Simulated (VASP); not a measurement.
# How the atoms of SnSe vibrate

SnSe in the orthorhombic space group Pnma. The arrows show how the atoms move in three of the vibrations at the zone centre; half a period later all arrows turn round. Modes computed with PBE in VASP (2 × 6 × 6 k-points), at the computed lattice constants.

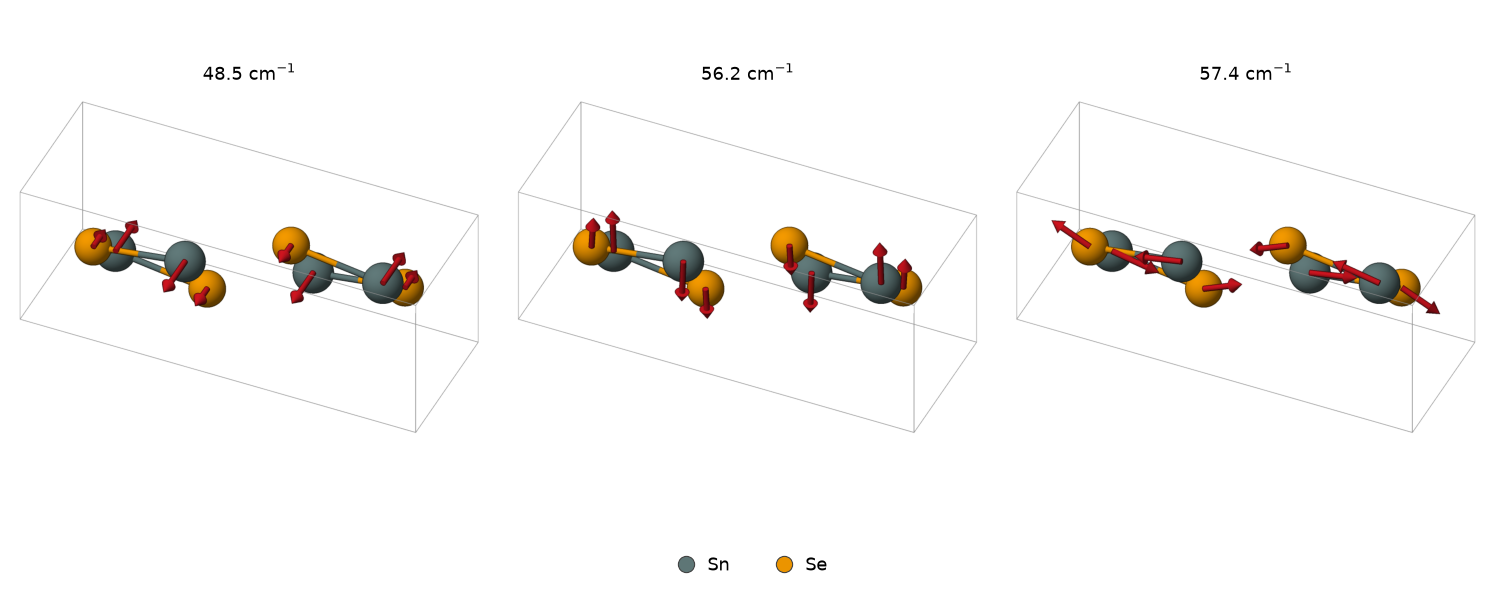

The mode at 48.5 cm⁻¹: Sn has 82 % of the kinetic energy. The mode at 56.2 cm⁻¹: Sn has 74 % of the kinetic energy. The mode at 57.4 cm⁻¹: Sn has 66 % of the kinetic energy.

Its layers are held together partly by dispersion forces, which PBE leaves out, so spacings and soft modes between them are uncertain.

The run (VASP, finite displacements, PBE, SnSe, 8 atoms, k-mesh 2×6×6, cutoff 450 eV) took 6.3 min on 8 MPI ranks of Intel Xeon 6975P-C (Granite Rapids), shared host.
